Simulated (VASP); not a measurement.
# Infrared lines of ZnO

Zincite (ZnO, space group P6₃mc, No. 186), a = 3.238 Å and c = 5.227 Å. Zone-centre modes computed with PBEsol in VASP (12 × 12 × 6 k-points), at the computed lattice constants. Each line is drawn with a width of 12 cm⁻¹, chosen for the plot; the lines are those of transverse modes, and the longitudinal ones of polar modes lie higher.

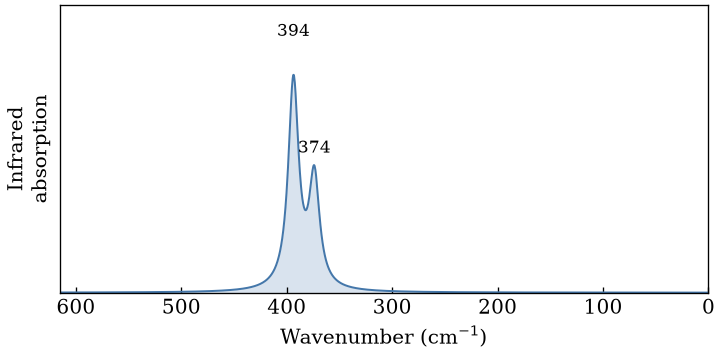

## Read from the plot

1. At which wavenumber is the strongest infrared line?
2. How many lines does the infrared spectrum show, counting those above 3 % of the strongest?

## Answers

1. 393.6 cm⁻¹.
2. Two, although there are 9 optical modes at the zone centre.

Cost of the run (VASP, DFPT phonons and dielectric response, PBEsol, ZnO, 4 atoms, k-mesh 12×12×6, cutoff 520 eV): 4.4 min of wall time on 8 MPI ranks of AMD EPYC 9R14 (Zen 4), shared host.
